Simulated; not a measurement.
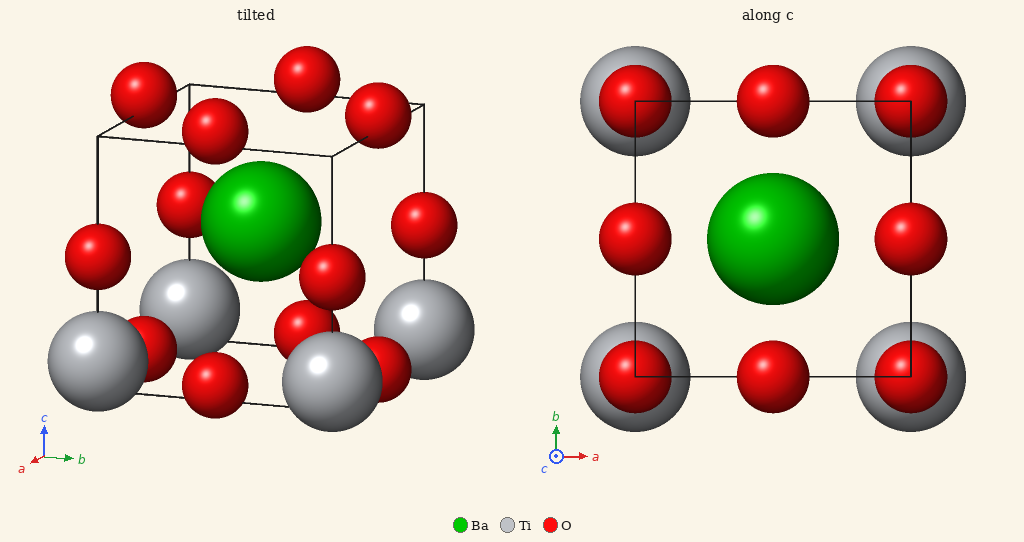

Crystal structure, spheres-only style, seen slightly off an axis and along the c axis. The wireframe shows the conventional unit cell.

BaTiO$_{3}$, space group P4mm (No. 99), a = 4.15 Å, b = 4.15 Å, c = 4.30 Å, α = 90.00°, β = 90.00°, γ = 90.00°.

The calculation used an electronic-structure code, DFT r2SCAN, scalar-relativistic, plane waves, PAW, with plane waves up to 500 eV, k-points on an 8×8×8 grid, Gaussian smearing of 0.02 eV, no spin polarisation.

> Does it come out as a metal, or with a gap?

A semiconductor at this level, with a gap of 2.05 eV.

> Which way would the volume go on relaxing?

The computed pressure is -13.5 GPa (stretched: it would shrink). The stress isn't hydrostatic: its largest component is 15.9 GPa.

The starting point was a structure listed in the Materials Project. The cell was then strained or its atoms displaced on purpose. A calculation with the program used it as input.

At this level of theory the run's own cell isn't at rest (stretched, at -13 GPa), so its distances can differ from those at equilibrium, the more so the softer the solid.

Run time: the run behind this (5 atoms in its input, 2 SCF iterations) took 22 s of wall time on one thread of Intel Xeon 6975P-C (Granite Rapids), with a peak memory of 0.56 GiB. The host was shared, so the time is rough. The program was a development build.
